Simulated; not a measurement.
# Al₂O₃: density of states around the gap, and what it means for S

Al₂O₃ in the trigonal space group P3̄m1; a = 2.988 Å and c = 8.024 Å. Bands from the unnamed code (PBEsol, 18 × 18 × 6 k-points) were interpolated to a fine mesh. The curves assume rigid bands and one relaxation time τ for all carriers.

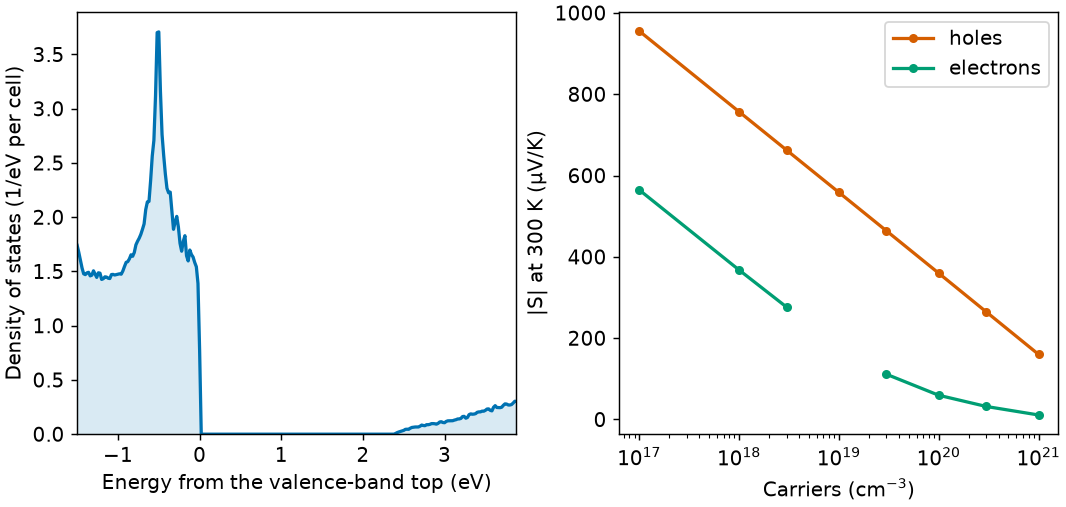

The computed gap is 2.40 eV; gaps from PBEsol are as a rule too small. Within 0.3 eV of the edges of the gap the cell has 0.51 states below and 0.013 above, both spins counted. Where an edge holds more states, the same number of carriers leaves the Fermi level further out of the band, so |S| is larger for holes: 360 against 60 µV/K for electrons at 10²⁰ cm⁻³. Points that the mesh of k-points doesn't resolve are missing. This is not the usual form of Al₂O₃, which has the space group R3̄c.

Measured cost of this study's runs, whether or not they are used above (unnamed code, PBEsol, Al2O3, 5 atoms, k-mesh 9×9×4, cutoff 600 eV), all on 4 threads of Intel Xeon Platinum 8488C (Sapphire Rapids), shared host:

| run | dense mesh | runs | wall time |
| --- | --- | --- | --- |
| SCF | – | 1 | 1.9 s |
| cell relaxation | – | 2 | 5.2 to 6.4 s each |
| SCF, dense-mesh levels and bands, from a saved state | 18×18×6 | 1 | 3.3 s |
| SCF and states at listed k-points, from a saved state | – | 1 | 1.9 s |

Each time is that of one step. Some steps read the files of earlier runs, which need not all be listed here.
